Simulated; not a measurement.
**AlBW: one candidate structure**

Aim: relax AlBW from this start, structure reported for this formula (Cmcm, No. 63), and see where it ends.

Computed with an electronic-structure code (DFT PBE, scalar-relativistic, plane waves, PAW, unless a step's input says otherwise).

## Step 1: The system as given

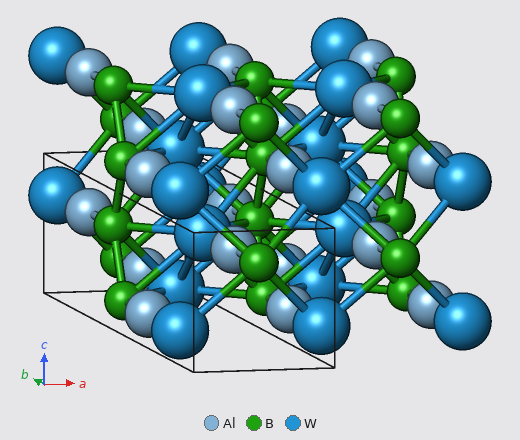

Start, viewed slightly off an axis; aluminium light blue, boron green, tungsten blue. 2×1×2 cells are drawn. The cell drawn here is the conventional one.

Structure file:

```cif
data_structure
_symmetry_space_group_name_H-M 'P 1'
_symmetry_Int_Tables_number 1
_cell_length_a 7.1348
_cell_length_b 7.1348
_cell_length_c 3.1020
_cell_angle_alpha 90.000
_cell_angle_beta 90.000
_cell_angle_gamma 154.069
_cell_volume 69.05
loop_
_atom_site_label
_atom_site_type_symbol
_atom_site_fract_x
_atom_site_fract_y
_atom_site_fract_z
_atom_site_occupancy
Al1 Al 0.69942 0.30058 0.25000 1
Al2 Al 0.30058 0.69942 0.75000 1
B1 B 0.53550 0.46450 0.25000 1
B2 B 0.46450 0.53550 0.75000 1
W1 W 0.08998 0.91002 0.75000 1
W2 W 0.91002 0.08998 0.25000 1
```

## Step 2: Quick check of gap, pressure and forces

input.yaml

```yaml
crystal:
  lattice:
    - [1.6008, -6.95295, 0.0]
    - [1.6008, 6.95295, 0.0]
    - [0.0, 0.0, 3.102]
  atoms:
    - { symbol: Al, position: [0.69942, 0.30058, 0.25] }
    - { symbol: Al, position: [0.30058, 0.69942, 0.75] }
    - { symbol: B, position: [0.5355, 0.4645, 0.25] }
    - { symbol: B, position: [0.4645, 0.5355, 0.75] }
    - { symbol: W, position: [0.08998, 0.91002, 0.75] }
    - { symbol: W, position: [0.91002, 0.08998, 0.25] }
basis:
  ecutwfc: 420
kpoints:
  mp_grid: { grid: [6, 6, 6] }
hamiltonian:
  xc: pbe
scf:
  occupations: { method: gaussian, width: 0.1 }
  lower_state_search: "off"
output:
  forces: true
  stress: true
  eigenvalues: true
```

On the command line:

```console
> dft run input.yaml --threads 1 --pin off --max-ram 2560MiB --backend cpu --events-out ev --progress --plain --runs-dir out
```

Log, cut to the lines that bear on the results:

```text
[...]
SCF converged after 6 iterations
Free energy (F): -22158.262081 eV
[...]
E sigma→0 (E₀):  -22158.260642 eV
Entropy (-TS):   -0.002876 eV (-0.479 meV/atom)
Fermi energy:    16.959071 eV
[...]
--- Forces (eV/Å), atoms counted from 1 ---
  atom   1  Al    -0.00000000    -0.19875286    -0.00000000
  atom   2  Al     0.00000000     0.19875286     0.00000000
  atom   3  B     -0.00000000     0.26158136    -0.00000000
  atom   4  B      0.00000000    -0.26158136     0.00000000
  atom   5  W      0.00000000    -0.13109557     0.00000000
  atom   6  W     -0.00000000     0.13109557    -0.00000000
[...]
--- Stress (GPa, compression-positive) ---
        4.898968      -0.000000      -0.000000
       -0.000000       4.540782       0.000000
       -0.000000       0.000000       4.554298
  P = ⅓ Tr σ = 4.6647 GPa (46.647 kbar)
--- Band table (eV; the first three rows and the last of 52) ---
  k-point 0: bands = ["-57.3210", "-57.2958", "-21.7827", "-21.6430", "-21.5836", "-21.5563", "-21.4548", "-21.4271", "3.0686", "6.7347", "7.0971", "12.0407", "12.2994", "12.3477", "12.3923", "12.8083", "13.8577", "16.2970", "17.0101", "17.2890", "17.9679", "18.0717", "18.9364", [...]
[...]
```

Wall time 5.3 s (1 thread of Arm Neoverse V1, shared host); peak memory 0.36 GiB.

The probe gives pressure 4.7 GPa, largest force 0.26 eV/Å, gap on this mesh none (metal). With stress or forces this large, a rough relaxation on a coarse mesh goes ahead of the careful one.

## Step 3: Rough relaxation on the coarse mesh

input.yaml, as its differences from that of step 2:

```diff
@@ -25 +25,6 @@
   eigenvalues: true
+relax:
+  adjacent_minimum: "off"
+  f_tol: 0.04
+  max_steps: 70
+  cell: { stress_tol: 0.4 }
```

On the command line:

```console
> dft run input.yaml --threads 1 --pin off --max-ram 2560MiB --backend cpu --events-out ev --progress --plain --runs-dir out
```

Log:

```text
Warning: RAYON_NUM_THREADS=1 ignored (pool sized by the plan → 1); use --threads N
basis.fft_grid_basis auto: the FFT boxes are laid along the combinations [[1, 1, 0], [0, 1, 0], [0, 0, 1]] of the cell's own vectors, 3.202, 7.135 and 3.102 Å long. The dense box has 24×48×24 points. Along the cell's own vectors, as sized, it would have 48×48×24, 2.00 times as many. Of the 8 symmetry operations that the crystal satisfies within crystal.symmetry.tolerance (time reversal apart; of a slab, those that keep its plane) the dense box along the cell's own vectors carries 8, and the one as laid loses 4 of those. basis.fft_grid_basis: typed keeps the cell's own vectors: state it where this run's energies or levels are differenced outside the engine with another run's, or held beside a run that keeps those vectors.
Engine: dft, aarch64-unknown-linux-gnu
Pseudopotentials: kind: paw
Pseudopotential: Al, paw, valence charge 3, recommended cutoff 420 eV (normal), Al.paw
Pseudopotential: B, paw, valence charge 3, recommended cutoff 420 eV (normal), B.paw
Pseudopotential: W, paw, valence charge 14, recommended cutoff 420 eV (normal), W.paw
Functional definition: PBE
  parameter kappa = 0.804
  parameter beta = 0.06672455060314922
  exchange = pbe_x(kappa = kappa, mu = beta*pi^2/3)
  correlation = pbe_c(beta = beta)
Crystal: 6 atoms, lattice volume = 69.052 Å³
Basis set: ecut = 420 eV, 1337 PW (Γ), FFT grids on a1+a2, a2, a3, exchange–correlation on 48×96×48 points (8 copies of the dense FFT grid, shifted against one another)
Bands: 26, of which v1, the nominal top of the filled ones, is band 20 counted from 1 (19 counted from 0)
Symmetry: 8 space group operations
Space group: Cmcm (ITA 63), of the structure as read, at distance tolerance 4.1e-5 Å
k-points: 52 of 216
Non-local potential: Al, projectors of the file, l = 0: 2, l = 1: 2, l = 2: 1
Non-local potential: B, projectors of the file, l = 0: 2, l = 1: 2, l = 2: 1
Non-local potential: W, projectors of the file, l = 0: 3, l = 1: 2, l = 2: 2, l = 3: 1
PAW form: soft (Blöchl's): semilocal exchange-correlation on the pseudo side does not see the compensation charge
PAW one-centre angular grid: Al, 110 points (default); XC on 64 Gauss nodes
PAW one-centre angular grid: B, 110 points (default); XC on 64 Gauss nodes
PAW one-centre angular grid: W, 590 points (default); XC on 64 Gauss nodes
Initial density: superposition of atomic densities (neutral atoms: chi_scale 0, normalization atom), corrected by the library's trained network
Initial wavefunctions: pseudopotential atomic-orbital guess
Functional: x = pbe(κ = 0.804, μ = 0.2195149727645171), c = pbe(β = 0.06672455060314922)
SCF iter   1: F=—  HF=-22158.262852 eV  |F-HF|=—  |Δ(HF+E_count)|=         —  Δρ=2.65e-3  dr2=8.45e-3  ethr=1.77e-3  ⟨swp⟩=6.1  Hψ=6608  notcnv=0
preconditioner: auto → Kerker (q_TF=auto, 2.491 Å⁻¹)  [metal: Δε(μ)=0.073 eV  Ē_g=7.632 eV  σ=0.100 eV  W_gap=0.39  n_scr=18 (ndim 8)  ℏωp=21.9 eV  f_vac=0.000  D(μ)=0.57/eV (n_scr^D=2)]
SCF iter   2: F=—  HF=-22158.262493 eV  |F-HF|=—  |Δ(HF+E_count)|=   3.59e-4  Δρ=1.59e-3  dr2=4.10e-3  ethr=2.11e-5  ⟨swp⟩=1.1  Hψ=1771  notcnv=0
SCF iter   3: F=—  HF=-22158.262132 eV  |F-HF|=—  |Δ(HF+E_count)|=   3.61e-4  Δρ=2.80e-4  dr2=2.84e-5  ethr=1.03e-5  ⟨swp⟩=2.0  Hψ=1661  notcnv=0
SCF iter   4: F=—  HF=-22158.262081 eV  |F-HF|=—  |Δ(HF+E_count)|=   5.03e-5  Δρ=6.43e-5  dr2=4.89e-6  ethr=7.10e-8  ⟨swp⟩=2.0  Hψ=1891  notcnv=0
SCF iter   5: F=—  HF=-22158.262081 eV  |F-HF|=—  |Δ(HF+E_count)|=   7.47e-7  Δρ=1.31e-5  dr2=3.08e-7  ethr=1.22e-8  ⟨swp⟩=2.4  Hψ=1653  notcnv=0
SCF iter   6: F=-22158.262081 eV  HF=-22158.262081 eV  |F-HF|=1.49e-8  |Δ(HF+E_count)|=   5.27e-8  Δρ=3.12e-6  dr2=1.73e-8  ethr=2.50e-10  ⟨swp⟩=8.1  Hψ=5824  notcnv=0
SCF 1 converged in 6 iterations: F = -22158.262081 eV  dr2 = 1.73e-8
relax step   1: F+E_penalty+E_count = -22158.26208058 eV  Δ(F+E_penalty+E_count) = +0.000e0 eV  max|allowed force component| = 2.616e-1 eV/Å  Δτ_max = 0.0000 Å  P = +4.665 GPa  Ω = 69.052 Å³  (6 SCF iters, dr2 threshold 1.00e-7 eV, accepted)
Crystal: 6 atoms, lattice volume = 70.809 Å³
Basis set: ecut = 420 eV, 1385 PW (Γ), FFT grids on a1+a2, a2, a3, exchange–correlation on 48×96×48 points (8 copies of the dense FFT grid, shifted against one another)
Initial density: handed on by an earlier stage of this run
Initial wavefunctions: those handed on with the density
iter 1 solved again at ethr=1.61e-5 eV; its pass at ethr=3.10e-3 eV (dr2=6.43e-3 eV) is discarded
SCF iter   1: F=—  HF=-22158.283831 eV  |F-HF|=—  |Δ(HF+E_count)|=         —  Δρ=2.39e-3  dr2=6.59e-3  ethr=1.61e-5  ⟨swp⟩=1.3  Hψ=7028  notcnv=0
preconditioner: auto → Kerker (q_TF=auto, 2.481 Å⁻¹)  [metal: Δε(μ)=0.038 eV  Ē_g=7.458 eV  σ=0.100 eV  W_gap=0.21  n_scr=18 (ndim 8)  ℏωp=21.6 eV  f_vac=0.000  D(μ)=0.64/eV (n_scr^D=2)]
SCF iter   2: F=—  HF=-22158.282412 eV  |F-HF|=—  |Δ(HF+E_count)|=   1.42e-3  Δρ=1.33e-3  dr2=2.26e-3  ethr=1.61e-5  ⟨swp⟩=1.1  Hψ=1355  notcnv=0
SCF iter   3: F=—  HF=-22158.281688 eV  |F-HF|=—  |Δ(HF+E_count)|=   7.24e-4  Δρ=1.86e-4  dr2=8.61e-5  ethr=5.65e-6  ⟨swp⟩=2.0  Hψ=1820  notcnv=0
SCF iter   4: F=—  HF=-22158.281621 eV  |F-HF|=—  |Δ(HF+E_count)|=   6.68e-5  Δρ=4.96e-5  dr2=2.63e-6  ethr=2.15e-7  ⟨swp⟩=2.0  Hψ=1831  notcnv=0
iter 5 did not close the SCF: its close was put off for the readings that it lacked (scf_convergence_deferred on its scf_iter line)
SCF iter   5: F=-22158.281621 eV  HF=-22158.281621 eV  |F-HF|=7.05e-8  |Δ(HF+E_count)|=   6.23e-7  Δρ=8.27e-6  dr2=9.35e-8  ethr=6.58e-9  ⟨swp⟩=2.0  Hψ=1871  notcnv=0
SCF iter   6: F=-22158.281621 eV  HF=-22158.281621 eV  |F-HF|=1.27e-10  |Δ(HF+E_count)|=   2.03e-8  Δρ=1.13e-6  dr2=6.00e-10  ethr=2.34e-10  ⟨swp⟩=2.8  Hψ=4559  notcnv=0
SCF 2 converged in 6 iterations: F = -22158.281621 eV  dr2 = 6.00e-10
relax step   2: F+E_penalty+E_count = -22158.28162064 eV  Δ(F+E_penalty+E_count) = -1.954e-2 eV  max|allowed force component| = 1.341e-1 eV/Å  Δτ_max = 0.0100 Å  P = -1.671 GPa  Ω = 70.809 Å³  energy of the carried Pulay correction = -1.331e-3 eV  (6 SCF iters, dr2 threshold 6.00e-7 eV, accepted)
Crystal: 6 atoms, lattice volume = 70.380 Å³
iter 1 solved again at ethr=1.07e-6 eV; its pass at ethr=3.10e-3 eV (dr2=4.30e-4 eV) is discarded
SCF iter   1: F=—  HF=-22158.285242 eV  |F-HF|=—  |Δ(HF+E_count)|=         —  Δρ=6.48e-4  dr2=4.50e-4  ethr=1.07e-6  ⟨swp⟩=2.2  Hψ=6903  notcnv=0
preconditioner: auto → Kerker (q_TF=auto, 2.483 Å⁻¹)  [metal: Δε(μ)=0.044 eV  Ē_g=7.509 eV  σ=0.100 eV  W_gap=0.24  n_scr=18 (ndim 8)  ℏωp=21.7 eV  f_vac=0.000  D(μ)=0.61/eV (n_scr^D=2)]
SCF iter   2: F=—  HF=-22158.285093 eV  |F-HF|=—  |Δ(HF+E_count)|=   1.49e-4  Δρ=3.53e-4  dr2=1.28e-4  ethr=1.07e-6  ⟨swp⟩=1.7  Hψ=1628  notcnv=0
SCF iter   3: F=—  HF=-22158.285050 eV  |F-HF|=—  |Δ(HF+E_count)|=   4.24e-5  Δρ=5.09e-5  dr2=2.45e-6  ethr=3.19e-7  ⟨swp⟩=2.0  Hψ=1875  notcnv=0
iter 4 did not close the SCF: its close was put off for the readings that it lacked (scf_convergence_deferred on its scf_iter line)
SCF iter   4: F=-22158.285049 eV  HF=-22158.285049 eV  |F-HF|=5.02e-8  |Δ(HF+E_count)|=   8.08e-7  Δρ=9.32e-6  dr2=7.13e-8  ethr=6.14e-9  ⟨swp⟩=2.0  Hψ=1935  notcnv=0
iter 5 did not close the SCF: its close was put off for the readings that it lacked (scf_convergence_deferred on its scf_iter line)
SCF iter   5: F=-22158.285049 eV  HF=-22158.285049 eV  |F-HF|=2.34e-9  |Δ(HF+E_count)|=   1.63e-8  Δρ=1.97e-6  dr2=3.61e-9  ethr=1.78e-10  ⟨swp⟩=2.2  Hψ=1957  notcnv=0
SCF iter   6: F=-22158.285049 eV  HF=-22158.285049 eV  |F-HF|=5.09e-11  |Δ(HF+E_count)|=   1.09e-9  Δρ=2.65e-7  dr2=8.02e-11  ethr=9.01e-12  ⟨swp⟩=1.6  Hψ=3677  notcnv=0
SCF 3 converged in 6 iterations: F = -22158.285049 eV  dr2 = 8.02e-11
relax step   3: F+E_penalty+E_count = -22158.28504933 eV  Δ(F+E_penalty+E_count) = -3.429e-3 eV  max|allowed force component| = 9.687e-2 eV/Å  Δτ_max = 0.0016 Å  P = -0.255 GPa  Ω = 70.380 Å³  energy of the carried Pulay correction = -1.009e-3 eV  (6 SCF iters, dr2 threshold 6.00e-7 eV, accepted)
Crystal: 6 atoms, lattice volume = 70.317 Å³
Basis set: ecut = 420 eV, 1377 PW (Γ), FFT grids on a1+a2, a2, a3, exchange–correlation on 48×96×48 points (8 copies of the dense FFT grid, shifted against one another)
iter 1 solved again at ethr=2.35e-6 eV; its pass at ethr=3.10e-3 eV (dr2=9.38e-4 eV) is discarded
SCF iter   1: F=—  HF=-22158.286132 eV  |F-HF|=—  |Δ(HF+E_count)|=         —  Δρ=8.78e-4  dr2=9.83e-4  ethr=2.35e-6  ⟨swp⟩=2.3  Hψ=6780  notcnv=0
preconditioner: auto → Kerker (q_TF=auto, 2.483 Å⁻¹)  [metal: Δε(μ)=0.058 eV  Ē_g=7.517 eV  σ=0.100 eV  W_gap=0.31  n_scr=18 (ndim 8)  ℏωp=21.7 eV  f_vac=0.000  D(μ)=0.65/eV (n_scr^D=2)]
SCF iter   2: F=—  HF=-22158.285943 eV  |F-HF|=—  |Δ(HF+E_count)|=   1.89e-4  Δρ=4.96e-4  dr2=3.31e-4  ethr=2.35e-6  ⟨swp⟩=1.2  Hψ=1369  notcnv=0
SCF iter   3: F=—  HF=-22158.285788 eV  |F-HF|=—  |Δ(HF+E_count)|=   1.54e-4  Δρ=5.61e-5  dr2=6.59e-6  ethr=8.28e-7  ⟨swp⟩=2.0  Hψ=1844  notcnv=0
iter 4 did not close the SCF: its close was put off for the readings that it lacked (scf_convergence_deferred on its scf_iter line)
SCF iter   4: F=-22158.285786 eV  HF=-22158.285786 eV  |F-HF|=1.37e-7  |Δ(HF+E_count)|=   1.90e-6  Δρ=1.62e-5  dr2=2.11e-7  ethr=1.65e-8  ⟨swp⟩=2.0  Hψ=1886  notcnv=0
iter 5 did not close the SCF: its close was put off for the readings that it lacked (scf_convergence_deferred on its scf_iter line)
SCF iter   5: F=-22158.285786 eV  HF=-22158.285786 eV  |F-HF|=3.19e-9  |Δ(HF+E_count)|=   4.37e-8  Δρ=2.01e-6  dr2=4.51e-9  ethr=5.27e-10  ⟨swp⟩=2.1  Hψ=1938  notcnv=0
SCF iter   6: F=-22158.285786 eV  HF=-22158.285786 eV  |F-HF|=2.11e-10  |Δ(HF+E_count)|=   1.06e-9  Δρ=4.50e-7  dr2=2.79e-10  ethr=1.13e-11  ⟨swp⟩=1.8  Hψ=4128  notcnv=0
SCF 4 converged in 6 iterations: F = -22158.285786 eV  dr2 = 2.79e-10
relax step   4: F+E_penalty+E_count = -22158.28578644 eV  Δ(F+E_penalty+E_count) = -7.371e-4 eV  max|allowed force component| = 1.038e-2 eV/Å  Δτ_max = 0.0066 Å  P = +0.070 GPa  Ω = 70.317 Å³  energy of the carried Pulay correction = -9.611e-4 eV  (6 SCF iters, dr2 threshold 5.87e-7 eV, accepted)
Initial wavefunctions: pseudopotential atomic-orbital guess (no wavefunctions were taken with the density)
iter 1 solved again at ethr=6.11e-8 eV; its pass at ethr=3.10e-3 eV (dr2=2.45e-5 eV) is discarded
SCF iter   1: F=—  HF=-22158.286885 eV  |F-HF|=—  |Δ(HF+E_count)|=         —  Δρ=8.68e-5  dr2=2.57e-7  ethr=6.11e-8  ⟨swp⟩=3.2  Hψ=10167  notcnv=0
preconditioner: auto → Kerker (q_TF=auto, 2.483 Å⁻¹)  [metal: Δε(μ)=0.057 eV  Ē_g=7.515 eV  σ=0.100 eV  W_gap=0.31  n_scr=18 (ndim 8)  ℏωp=21.7 eV  f_vac=0.000  D(μ)=0.64/eV (n_scr^D=2)]
SCF iter   2: F=—  HF=-22158.286844 eV  |F-HF|=—  |Δ(HF+E_count)|=   4.16e-5  Δρ=4.48e-5  dr2=6.84e-8  ethr=6.43e-10  ⟨swp⟩=2.0  Hψ=1945  notcnv=0
iter 3 did not close the SCF: its close was put off for the readings that it lacked (scf_convergence_deferred on its scf_iter line)
SCF iter   3: F=-22158.286845 eV  HF=-22158.286845 eV  |F-HF|=7.17e-10  |Δ(HF+E_count)|=   1.62e-6  Δρ=1.55e-6  dr2=3.56e-10  ethr=1.71e-10  ⟨swp⟩=2.9  Hψ=2534  notcnv=0
iter 4 did not close the SCF: its close was put off for the readings that it lacked (scf_convergence_deferred on its scf_iter line)
SCF iter   4: F=-22158.286845 eV  HF=-22158.286845 eV  |F-HF|=2.18e-11  |Δ(HF+E_count)|=  7.39e-10  Δρ=4.21e-7  dr2=5.20e-11  ethr=1.00e-12  ⟨swp⟩=1.0  Hψ=1352  notcnv=0
iter 5 did not close the SCF: its close was put off for the readings that it lacked (scf_convergence_deferred on its scf_iter line)
SCF iter   5: F=-22158.286845 eV  HF=-22158.286845 eV  |F-HF|=7.28e-12  |Δ(HF+E_count)|=  1.82e-11  Δρ=4.56e-8  dr2=1.10e-12  ethr=1.00e-12  ⟨swp⟩=1.0  Hψ=1352  notcnv=0
iter 6 did not close the SCF: its close was put off for the readings that it lacked (scf_convergence_deferred on its scf_iter line)
SCF iter   6: F=-22158.286845 eV  HF=-22158.286845 eV  |F-HF|=0.00e0  |Δ(HF+E_count)|=  3.64e-12  Δρ=6.96e-9  dr2=3.29e-14  ethr=1.00e-12  ⟨swp⟩=1.0  Hψ=1352  notcnv=0
SCF iter   7: F=-22158.286845 eV  HF=-22158.286845 eV  |F-HF|=1.82e-11  |Δ(HF+E_count)|=  1.46e-11  Δρ=1.59e-9  dr2=3.49e-15  ethr=1.00e-12  ⟨swp⟩=1.1  Hψ=3007  notcnv=0
SCF 5 converged in 7 iterations: F = -22158.286845 eV  dr2 = 3.49e-15
relax step   5: F+E_penalty+E_count = -22158.28684543 eV  Δ(F+E_penalty+E_count) = -1.059e-3 eV  max|allowed force component| = 1.013e-2 eV/Å  Δτ_max = 0.0000 Å  P = +0.087 GPa  Ω = 70.317 Å³  stress off target by 1.89e-1 GPa  SCF on the basis re-selected at this cell (its energy is not comparable with the rows above)  (7 SCF iters)
basis re-selected at this cell: Δ(F+E_penalty+E_count) = -1.059e-3 eV, ΔP = +0.017 GPa vs the last step (what re-selecting the basis moved, of the pressure what is left beyond the Pulay correction that the steps carried, after the strain that the cell walked since its last selection, with what the two solves' SCF thresholds leave and, on support functions, any second-order correction that the steps lacked; it is no measure of the basis error at this ecutwfc). This SCF's stress stands 1.89e-1 GPa from its target on what of the cell is left free (relax.cell.stress_tol is 4.00e-1 GPa) and its largest allowed force component is 1.01e-2 eV/Å (relax.f_tol is 4.00e-2 eV/Å): within both
SCF converged after 7 iterations
Free energy (F): -22158.286845 eV
Harris-Foulkes:  -22158.286845 eV  (|F-HF|=1.82e-11)
Internal energy: -22158.283622 eV  (E = F + TS)
E sigma→0 (E₀):  -22158.285234 eV
Entropy (-TS):   -0.003223 eV (-0.537 meV/atom)
Fermi energy:    16.605954 eV
--- Per-component energies (eV) ---
  E_band       = -222.131686
  E_kinetic    = 1054.257143
  E_local      = -2432.414046  (includes V_loc(G=0)·N_el)
  E_nonlocal   = 43.464541
  E_hartree    = 997.401304
  E_xc         = -682.178687
  E_vxc        = -617.895750  (∫ρ·V_xc dr)
  E_paw        = -18218.071272  (= ΣΔE_a)
  E_vpaw       = -264.346065  (= ΣTr[D̂ρ^β])
  E_aug_tail   = -0.000117  (compensation charges beyond the density's cutoff)
  E_ewald      = -2920.742489
  E_smearing   = -0.003223  (= −TS)
  E_closure    = 0.000000  (closes the sum)
  Σ components = -22158.286845   (vs F -22158.286845, Δ=0.00e0)
--- Forces (eV/Å), atoms counted from 1 ---
  atom   1  Al     0.00000000    -0.00589541     0.00000000
  atom   2  Al     0.00000000     0.00589541    -0.00000000
  atom   3  B     -0.00000000    -0.01012821     0.00000000
  atom   4  B      0.00000000     0.01012821    -0.00000000
  atom   5  W      0.00000000    -0.00885070     0.00000000
  atom   6  W     -0.00000000     0.00885070    -0.00000000
  max |Σ_I F_I| component: 1.39e-17 eV/Å
--- Stress (GPa, compression-positive) ---
       -0.095765       0.000000       0.000000
        0.000000       0.188845       0.000000
        0.000000       0.000000       0.168545
  P = ⅓ Tr σ = 0.0872 GPa (0.872 kbar)
--- Band table (eV; the first three rows and the last of 52) ---
  k-point 0: bands = ["-57.6965", "-57.6735", "-22.1333", "-22.0122", "-21.9567", "-21.9169", "-21.8220", "-21.8003", "2.8377", "6.5715", "6.8264", "11.8579", "11.9349", "12.0196", "12.1063", "12.5607", "13.5612", "15.9111", "16.6471", "16.9387", "17.6027", "17.7144", "18.5713", "18.9119", "19.7532", "20.0721"]
  k-point 1: bands = ["-57.6922", "-57.6722", "-22.1205", "-22.0011", "-21.9998", "-21.9530", "-21.8833", "-21.7968", "3.2583", "7.0973", "7.1410", "10.1144", "11.9802", "12.1011", "12.7542", "13.0594", "13.7678", "14.8677", "15.9436", "16.4469", "16.6862", "16.9894", "19.0535", "19.5977", "19.9967", "20.0440"]
  k-point 2: bands = ["-57.6824", "-57.6708", "-22.1473", "-22.1404", "-21.9761", "-21.9483", "-21.9387", "-21.8248", "4.4056", "7.8977", "8.0726", "8.6325", "11.7248", "12.0430", "12.2365", "12.7383", "13.2433", "13.5686", "16.0139", "16.4153", "16.8251", "16.9225", "18.7535", "18.8884", "19.6422", "19.9675"]
  k-point 51: bands = ["-57.6738", "-57.6738", "-22.2023", "-22.2023", "-21.9547", "-21.9547", "-21.8847", "-21.8847", "6.0650", "6.0650", "9.0446", "9.0446", "11.6391", "11.6391", "12.3413", "12.3413", "12.7778", "12.7778", "16.3087", "16.3087", "16.7936", "16.7936", "18.6985", "18.6985", "19.7814", "19.7814"]
--- Relaxed structure (4 steps of the walk, 4 accepted, 1 SCFs on fresh bases) ---
  F+E_penalty+E_count = -22158.28684543 eV   max|allowed force component| = 1.013e-2 eV/Å   (the final SCF, on the basis selected at the relaxed cell)
  cell:  # Å, volume = 70.3166 Å³
    - [1.614183476016107, -6.983005458042032, -1.233419698055682e-18]
    - [1.614183476016107, 6.983005458042032, -1.2334196980556762e-18]
    - [-2.3900973909099925e-18, 1.2741806586349813e-33, 3.1191219198735998]
  atoms:
    - { symbol: Al, position: [0.6999374548055525, 0.3000625451944474, 0.24999999999999997] }
    - { symbol: Al, position: [0.3000625451944474, 0.6999374548055525, 0.7499999999999998] }
    - { symbol: B, position: [0.5341881387395775, 0.4658118612604224, 0.24999999999999997] }
    - { symbol: B, position: [0.4658118612604224, 0.5341881387395775, 0.7499999999999998] }
    - { symbol: W, position: [0.09017383414755537, 0.9098261658524445, 0.7499999999999998] }
    - { symbol: W, position: [0.9098261658524445, 0.09017383414755537, 0.24999999999999997] }
```

Run time: 32 s. Hardware: 1 thread of Arm Neoverse V1, shared host; peak memory 0.39 GiB.

The steps of the relaxation:

```csv
step,energy from step 1 (eV/cell),largest force component (eV/Å),pressure (GPa),volume (Å³)
1,0.0000,0.2616,4.66,69.05
2,-0.0195,0.1341,-1.67,70.81
3,-0.0230,0.0969,-0.25,70.38
4,-0.0237,0.0104,0.07,70.32
5,-0.0248,0.0101,0.09,70.32
```

Step 1 is the start. Step 5 repeats the geometry before it on a plane-wave basis chosen anew for that cell, so its energy need not be comparable with the rows above.

Lengths and angles in the start's conventional setting:

|  | before | after | change |
| --- | --- | --- | --- |
| a (Å) | 3.202 | 3.228 | +0.8 % |
| b (Å) | 13.906 | 13.966 | +0.4 % |
| c (Å) | 3.102 | 3.119 | +0.6 % |
| volume (Å³/atom) | 11.51 | 11.72 | +1.8 % |
| shortest distance (Å) | 1.839 | 1.829 | -0.5 % |
| space group (0.01 Å) | Cmcm | Cmcm | same |

The run keeps the 8 symmetry operations of the start, so it could not have lowered the symmetry.

(Continued in part 2 of 2.)
